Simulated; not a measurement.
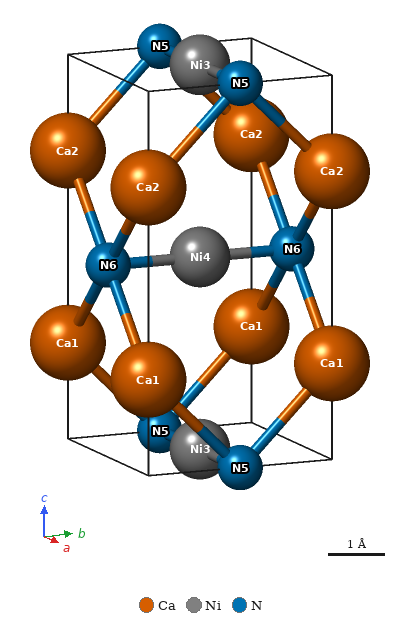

The input geometry (ball-and-stick view of the cell of the calculation, seen slightly off an axis; atoms are numbered from 1 in the order of the input). Near neighbours in the crystal (not all of them lie inside the picture): Ca has 4 N at 2.51 Å; Ni has 2 N at 1.79 Å; N has 4 Ca at 2.51 Å and 2 Ni at 1.79 Å.

**Run report: CaNiN, geometry relaxation (part 1 of 3)**

- system: CaNiN (6 atoms in the cell)
- method: DFT PBE+D3(BJ), scalar-relativistic, plane waves, PAW, spin-polarised

The structure derives from an entry of the Crystallography Open Database. Figures and captions count atoms from 1; the log counts them from 0 in places.

**The input**
```yaml
crystal:
  lattice:
    - [3.5809, 0.0, 0.0]
    - [0.0, 3.5809, 0.0]
    - [0.0, 0.0, 7.0096]
  atoms:
    - { symbol: Ca, position: [0.0, 0.0, 0.25] }
    - { symbol: Ca, position: [0.0, 0.0, 0.75] }
    - { symbol: Ni, position: [0.5, 0.5, 0.0], spin: 0.25 }
    - { symbol: Ni, position: [0.5, 0.5, 0.5], spin: 0.25 }
    - { symbol: "N", position: [0.0, 0.5, 0.0] }
    - { symbol: "N", position: [0.5, 0.0, 0.5] }
basis:
  ecutwfc: 420
kpoints:
  mp_grid: { grid: [8, 8, 4] }
hamiltonian:
  xc: pbe
  dispersion: d3bj
scf:
  occupations: { method: gaussian, width: 0.1 }
output:
  forces: true
  stress: true
  eigenvalues: true
  populations: true
  write_density: true
  write_potential: true
  elf: true
  volumetric_format: npy
magnetization:
  spin_polarized: true
relax:
  adjacent_minimum: "off"
  f_tol: 0.02
  max_steps: 70
  cell: { stress_tol: 0.1 }
```

Run as:
```bash
dft run input.yaml --threads 2 --pin off --max-ram 5120MiB --backend cpu --events-out ev --progress --plain --runs-dir out
```

**What the program printed**
```
Engine: dft, x86_64-unknown-linux-gnu
Pseudopotentials: kind: paw
Pseudopotential: Ca, paw, valence charge 10, recommended cutoff 420 eV (normal), Ca.paw
Pseudopotential: Ni, paw, valence charge 18, recommended cutoff 420 eV (normal), Ni.paw
Pseudopotential: N, paw, valence charge 5, recommended cutoff 420 eV (normal), N.paw
Functional definition: PBE
  parameter kappa = 0.804
  parameter beta = 0.06672455060314922
  exchange = pbe_x(kappa = kappa, mu = beta*pi^2/3)
  correlation = pbe_c(beta = beta)
Crystal: 6 atoms, lattice volume = 89.883 Å³
Basis set: ecut = 420 eV, 1747 PW (Γ), exchange–correlation on 48×48×96 points (8 copies of the dense FFT grid, shifted against one another)
Bands: 40, of which v1, the nominal top of the filled ones, is band 33 counted from 1 (32 counted from 0)
Symmetry: 16 space group operations
Space group: P42/mmc (ITA 131), of the structure as read, at distance tolerance 4.5e-5 Å
Magnetic group: BNS 131.435 (UNI 1095), of the structure as read, at distance tolerance 4.5e-5 Å
k-points: 45 of 256
Non-local potential: Ca, projectors of the file, l = 0: 3, l = 1: 2, l = 2: 2
Non-local potential: Ni, projectors of the file, l = 0: 3, l = 1: 2, l = 2: 3, l = 3: 1
Non-local potential: N, projectors of the file, l = 0: 2, l = 1: 2, l = 2: 1
PAW form: soft (Blöchl's): semilocal exchange-correlation on the pseudo side does not see the compensation charge
PAW one-centre angular grid: Ca, 110 points (default); XC on 64 Gauss nodes
PAW one-centre angular grid: Ni, 590 points (default); XC on 64 Gauss nodes
PAW one-centre angular grid: N, 110 points (default); XC on 64 Gauss nodes
Initial density: superposition of atomic densities (chi_scale 0.1, normalization cell, long waves kept (reshape's long-wave potential 0.00 eV rms))
Starting moments: Σ|m| = 0.5 μB on 2 of 6 sites
Initial wavefunctions: pseudopotential atomic-orbital guess
Functional: x = pbe(κ = 0.804, μ = 0.2195149727645171), c = pbe(β = 0.06672455060314922)
SCF iter   1: F=—  HF=-16087.938583 eV  |F-HF|=—  |Δ(HF+E_count)|=         —  Δρ=6.16e-2 (↑6.03e-2 ↓6.16e-2)  dr2=1.03e1  dr2_m=1.12e-2  M=0.390 μB ∫|m|=0.525 μB  β_m=0.30  ethr=3.10e-3  ⟨swp⟩=8.8  Hψ=16378  notcnv=0
Mixer restart at iter 1: flushing history
preconditioner: auto → Kerker (q_TF=auto, 2.591 Å⁻¹)  [metal: Δε(μ)=0.010 eV  Ē_g=11.286 eV  σ=0.100 eV  W_gap=0.06  n_scr=28 (ndim 8)  ℏωp=26.6 eV  f_vac=0.000  D(μ)=3.57/eV (n_scr^D=36)]
spin=Collinear: Kerker preconditioning applied to the charge; magnetization (m = ρ↑ − ρ↓) channel mixes plain (no charge-response kernel on spin).
SCF iter   2: F=—  HF=-16084.622159 eV  |F-HF|=—  |Δ(HF+E_count)|=    3.32e0  Δρ=3.16e-2 (↑2.87e-2 ↓3.16e-2)  dr2=1.75e0  dr2_m=1.10e-2  M=0.466 μB ∫|m|=0.547 μB  β_m=0.30  ethr=3.10e-3  ⟨swp⟩=3.3  Hψ=7983  notcnv=0  defer=157
SCF iter   3: F=—  HF=-16085.374944 eV  |F-HF|=—  |Δ(HF+E_count)|=   7.53e-1  Δρ=2.12e-2 (↑1.87e-2 ↓2.12e-2)  dr2=8.73e-1  dr2_m=6.71e-3  M=0.476 μB ∫|m|=0.556 μB  β_m=0.57  ethr=2.65e-3  ⟨swp⟩=2.2  Hψ=5156  notcnv=0  defer=155
SCF iter   4: F=—  HF=-16086.745153 eV  |F-HF|=—  |Δ(HF+E_count)|=    1.37e0  Δρ=1.66e-2 (↑1.39e-2 ↓1.66e-2)  dr2=7.23e-1  dr2_m=2.32e-3  M=0.491 μB ∫|m|=0.565 μB  β_m=0.78  ethr=1.32e-3  ⟨swp⟩=3.0  Hψ=7000  notcnv=0  defer=158
SCF iter   5: F=—  HF=-16086.945873 eV  |F-HF|=—  |Δ(HF+E_count)|=   2.01e-1  Δρ=4.55e-3 (↑4.55e-3 ↓4.17e-3)  dr2=9.72e-2  dr2_m=1.68e-4  M=0.478 μB ∫|m|=0.553 μB  β_m=0.71  ethr=1.10e-3  ⟨swp⟩=2.6  Hψ=5834  notcnv=0  defer=161
SCF iter   6: F=—  HF=-16086.930074 eV  |F-HF|=—  |Δ(HF+E_count)|=         —  Δρ=3.70e-3 (↑3.70e-3 ↓2.10e-3)  dr2=1.51e-2  dr2_m=8.32e-4  M=0.445 μB ∫|m|=0.522 μB  β_m=0.71  ethr=1.47e-4  ⟨swp⟩=2.2  Hψ=5803  notcnv=0  defer=162
Mixer restart at iter 6: flushing history
SCF iter   7: F=—  HF=-16086.935976 eV  |F-HF|=—  |Δ(HF+E_count)|=   5.90e-3  Δρ=2.30e-3 (↑9.57e-4 ↓2.30e-3)  dr2=8.44e-3  dr2_m=5.73e-4  M=0.431 μB ∫|m|=0.504 μB  β_m=0.67  ethr=2.28e-5  ⟨swp⟩=2.0  Hψ=6815  notcnv=0  defer=162
SCF iter   8: F=—  HF=-16086.935060 eV  |F-HF|=—  |Δ(HF+E_count)|=   9.16e-4  Δρ=2.99e-3 (↑2.99e-3 ↓2.25e-3)  dr2=1.34e-2  dr2_m=1.39e-4  M=0.430 μB ∫|m|=0.503 μB  β_m=0.50  ethr=1.28e-5  ⟨swp⟩=2.0  Hψ=6832  notcnv=0  defer=162
SCF iter   9: F=—  HF=-16086.934529 eV  |F-HF|=—  |Δ(HF+E_count)|=   5.30e-4  Δρ=4.31e-4 (↑3.53e-4 ↓4.31e-4)  dr2=1.47e-4  dr2_m=9.19e-5  M=0.417 μB ∫|m|=0.486 μB  β_m=0.74  ethr=1.28e-5  ⟨swp⟩=2.0  Hψ=6012  notcnv=0  defer=160
SCF iter  10: F=—  HF=-16086.934611 eV  |F-HF|=—  |Δ(HF+E_count)|=   8.12e-5  Δρ=5.11e-4 (↑1.82e-4 ↓5.11e-4)  dr2=1.55e-4  dr2_m=6.09e-5  M=0.407 μB ∫|m|=0.473 μB  β_m=0.87  ethr=2.23e-7  ⟨swp⟩=2.0  Hψ=5142  notcnv=0  defer=160
SCF iter  11: F=—  HF=-16086.934657 eV  |F-HF|=—  |Δ(HF+E_count)|=   4.65e-5  Δρ=3.75e-4 (↑1.58e-4 ↓3.75e-4)  dr2=1.81e-4  dr2_m=1.09e-5  M=0.398 μB ∫|m|=0.462 μB  β_m=0.87  ethr=2.23e-7  ⟨swp⟩=2.0  Hψ=4991  notcnv=0  defer=160
SCF iter  12: F=—  HF=-16086.934631 eV  |F-HF|=—  |Δ(HF+E_count)|=   2.62e-5  Δρ=1.52e-4 (↑1.52e-4 ↓4.35e-5)  dr2=1.54e-5  dr2_m=6.17e-6  M=0.393 μB ∫|m|=0.456 μB  β_m=0.93  ethr=2.23e-7  ⟨swp⟩=2.0  Hψ=4770  notcnv=0  defer=160
SCF iter  13: F=—  HF=-16086.934966 eV  |F-HF|=—  |Δ(HF+E_count)|=   3.35e-4  Δρ=8.07e-5 (↑6.29e-5 ↓8.07e-5)  dr2=1.71e-5  dr2_m=8.30e-8  M=0.385 μB ∫|m|=0.445 μB  β_m=0.97  ethr=2.33e-8  ⟨swp⟩=2.0  Hψ=5138  notcnv=0  defer=160
SCF iter  14: F=—  HF=-16086.934965 eV  |F-HF|=—  |Δ(HF+E_count)|=   1.11e-6  Δρ=9.19e-6 (↑9.19e-6 ↓6.07e-6)  dr2=2.10e-7  dr2_m=5.34e-9  M=0.385 μB ∫|m|=0.446 μB  β_m=0.98  ethr=2.33e-8  ⟨swp⟩=2.0  Hψ=4471  notcnv=0  defer=160
SCF iter  15: F=—  HF=-16086.934965 eV  |F-HF|=—  |Δ(HF+E_count)|=   4.17e-8  Δρ=3.02e-6 (↑3.02e-6 ↓2.92e-6)  dr2=2.82e-8  dr2_m=6.94e-11  M=0.386 μB ∫|m|=0.446 μB  β_m=0.99  ethr=3.19e-10  ⟨swp⟩=2.0  Hψ=5059  notcnv=0  defer=160
SCF iter  16: F=-16086.934965 eV  HF=-16086.934965 eV  |F-HF|=1.01e-8  |Δ(HF+E_count)|=   2.15e-9  Δρ=2.16e-6 (↑2.16e-6 ↓2.13e-6)  dr2=1.20e-8  dr2_m=6.80e-12  M=0.386 μB ∫|m|=0.446 μB  ethr=4.27e-11  ⟨swp⟩=12.6  Hψ=24701  notcnv=0
SCF 1 converged in 16 iterations: F = -16086.934965 eV  dr2 = 1.20e-8
  greatest PAW one-centre occupation: 1.001 electrons in one spin orbital (limit 2), on the Ni atom at site 3 (counted from 0), in its partial waves of l = 1
relax step   1: F+E_penalty+E_count = -16086.93496497 eV  Δ(F+E_penalty+E_count) = +0.000e0 eV  max|allowed force component| = 1.388e-17 eV/Å  Δτ_max = 0.0000 Å  P = -4.195 GPa  Ω = 89.883 Å³  (16 SCF iters, dr2 threshold 1.00e-7 eV, accepted)
Crystal: 6 atoms, lattice volume = 86.590 Å³
Basis set: ecut = 420 eV, 1699 PW (Γ), exchange–correlation on 48×48×96 points (8 copies of the dense FFT grid, shifted against one another)
Initial density: handed on by an earlier stage of this run
Starting moments: Σ|m| = 0.5 μB on 2 of 6 sites; this step starts from the density that it was given
Initial wavefunctions: those handed on with the density
iter 1 solved again at ethr=6.44e-5 eV; its pass at ethr=3.10e-3 eV (dr2=4.25e-2 eV) is discarded
SCF iter   1: F=—  HF=-16086.984360 eV  |F-HF|=—  |Δ(HF+E_count)|=         —  Δρ=4.17e-3 (↑3.79e-3 ↓4.17e-3)  dr2=4.42e-2  dr2_m=9.81e-5  M=0.395 μB ∫|m|=0.452 μB  β_m=0.30  ethr=6.44e-5  ⟨swp⟩=1.1  Hψ=17742  notcnv=0
preconditioner: auto → Kerker (q_TF=auto, 2.608 Å⁻¹)  [metal: Δε(μ)=0.007 eV  Ē_g=11.557 eV  σ=0.100 eV  W_gap=0.04  n_scr=28 (ndim 8)  ℏωp=27.1 eV  f_vac=0.000  D(μ)=3.97/eV (n_scr^D=38)]
spin=Collinear: Kerker preconditioning applied to the charge; magnetization (m = ρ↑ − ρ↓) channel mixes plain (no charge-response kernel on spin).
SCF iter   2: F=—  HF=-16086.973988 eV  |F-HF|=—  |Δ(HF+E_count)|=   1.04e-2  Δρ=1.35e-3 (↑1.28e-3 ↓1.35e-3)  dr2=6.63e-3  dr2_m=3.94e-5  M=0.392 μB ∫|m|=0.450 μB  β_m=0.35  ethr=6.44e-5  ⟨swp⟩=2.0  Hψ=5388  notcnv=0
SCF iter   3: F=—  HF=-16086.972274 eV  |F-HF|=—  |Δ(HF+E_count)|=   1.71e-3  Δρ=6.83e-4 (↑6.83e-4 ↓6.22e-4)  dr2=1.85e-3  dr2_m=1.86e-5  M=0.388 μB ∫|m|=0.447 μB  β_m=0.48  ethr=1.01e-5  ⟨swp⟩=2.0  Hψ=3820  notcnv=0
SCF iter   4: F=—  HF=-16086.972531 eV  |F-HF|=—  |Δ(HF+E_count)|=   2.57e-4  Δρ=5.73e-4 (↑3.99e-4 ↓5.73e-4)  dr2=5.16e-4  dr2_m=1.37e-5  M=0.385 μB ∫|m|=0.444 μB  β_m=0.70  ethr=2.80e-6  ⟨swp⟩=2.1  Hψ=5443  notcnv=0
SCF iter   5: F=—  HF=-16086.973731 eV  |F-HF|=—  |Δ(HF+E_count)|=   1.20e-3  Δρ=5.69e-4 (↑2.84e-4 ↓5.69e-4)  dr2=4.81e-4  dr2_m=2.05e-5  M=0.382 μB ∫|m|=0.441 μB  β_m=0.85  ethr=7.82e-7  ⟨swp⟩=2.0  Hψ=5198  notcnv=0
SCF iter   6: F=—  HF=-16086.974336 eV  |F-HF|=—  |Δ(HF+E_count)|=   6.05e-4  Δρ=2.05e-4 (↑1.13e-4 ↓2.05e-4)  dr2=4.69e-5  dr2_m=1.48e-5  M=0.376 μB ∫|m|=0.434 μB  β_m=0.93  ethr=7.29e-7  ⟨swp⟩=2.0  Hψ=5069  notcnv=0
SCF iter   7: F=—  HF=-16086.974366 eV  |F-HF|=—  |Δ(HF+E_count)|=   2.97e-5  Δρ=1.19e-4 (↑1.19e-4 ↓5.97e-5)  dr2=3.49e-6  dr2_m=5.29e-6  M=0.371 μB ∫|m|=0.428 μB  β_m=0.96  ethr=7.10e-8  ⟨swp⟩=2.1  Hψ=5872  notcnv=0
SCF iter   8: F=—  HF=-16086.974360 eV  |F-HF|=—  |Δ(HF+E_count)|=   5.60e-6  Δρ=8.06e-5 (↑8.06e-5 ↓2.38e-5)  dr2=6.23e-6  dr2_m=1.39e-6  M=0.367 μB ∫|m|=0.423 μB  β_m=0.98  ethr=5.29e-9  ⟨swp⟩=2.0  Hψ=6258  notcnv=0
SCF iter   9: F=—  HF=-16086.974367 eV  |F-HF|=—  |Δ(HF+E_count)|=   6.65e-6  Δρ=5.03e-5 (↑5.03e-5 ↓1.72e-5)  dr2=3.25e-6  dr2_m=3.51e-7  M=0.364 μB ∫|m|=0.420 μB  β_m=0.99  ethr=5.29e-9  ⟨swp⟩=2.0  Hψ=5771  notcnv=0
SCF iter  10: F=—  HF=-16086.974368 eV  |F-HF|=—  |Δ(HF+E_count)|=   8.56e-7  Δρ=1.36e-5 (↑1.36e-5 ↓5.86e-6)  dr2=2.66e-7  dr2_m=2.50e-8  M=0.363 μB ∫|m|=0.418 μB  β_m=1.00  ethr=4.92e-9  ⟨swp⟩=2.0  Hψ=5045  notcnv=0
SCF iter  11: F=—  HF=-16086.974367 eV  |F-HF|=—  |Δ(HF+E_count)|=   1.42e-7  Δρ=1.59e-5 (↑1.53e-5 ↓1.59e-5)  dr2=6.03e-7  dr2_m=8.19e-10  M=0.362 μB ∫|m|=0.417 μB  β_m=1.00  ethr=4.03e-10  ⟨swp⟩=2.1  Hψ=6523  notcnv=0
SCF iter  12: F=—  HF=-16086.974368 eV  |F-HF|=—  |Δ(HF+E_count)|=   2.32e-7  Δρ=3.26e-6 (↑2.45e-6 ↓3.26e-6)  dr2=2.87e-8  dr2_m=1.53e-10  M=0.362 μB ∫|m|=0.417 μB  β_m=1.00  ethr=4.03e-10  ⟨swp⟩=2.0  Hψ=6419  notcnv=0
SCF iter  13: F=-16086.974368 eV  HF=-16086.974368 eV  |F-HF|=2.09e-8  |Δ(HF+E_count)|=   2.73e-8  Δρ=3.57e-6 (↑2.46e-6 ↓3.57e-6)  dr2=2.46e-8  dr2_m=3.37e-10  M=0.362 μB ∫|m|=0.417 μB  ethr=4.34e-11  ⟨swp⟩=5.7  Hψ=21501  notcnv=0
the search or the solves at the SCF's close seem to have found levels that the self-consistency loop had missed (the run counts 3). By its estimate they hold under 1e-12 electrons; where the run keeps them, the occupations were computed again with them
SCF 2 converged in 13 iterations: F = -16086.974368 eV  dr2 = 2.46e-8
  greatest PAW one-centre occupation: 1.001 electrons in one spin orbital (limit 2), on the Ni atom at site 2 (counted from 0), in its partial waves of l = 1
relax step   2: F+E_penalty+E_count = -16086.97436770 eV  Δ(F+E_penalty+E_count) = -3.940e-2 eV  max|allowed force component| = 4.879e-17 eV/Å  Δτ_max = 0.0000 Å  P = -0.498 GPa  Ω = 86.590 Å³  energy of the carried Pulay correction = +4.789e-3 eV  (13 SCF iters, dr2 threshold 6.00e-7 eV, accepted)
Crystal: 6 atoms, lattice volume = 86.757 Å³
Basis set: ecut = 420 eV, 1691 PW (Γ), exchange–correlation on 48×48×96 points (8 copies of the dense FFT grid, shifted against one another)
iter 1 solved again at ethr=4.52e-6 eV; its pass at ethr=3.10e-3 eV (dr2=2.98e-3 eV) is discarded
```

Cost: the PBE+D3(BJ) cell relaxation behind this (6 atoms in its input) needed 87 s on 2 threads of Intel Xeon Platinum 8259CL (Skylake/Cascade Lake), with a peak memory of 0.61 GiB. The host was shared, and the program was a development build.
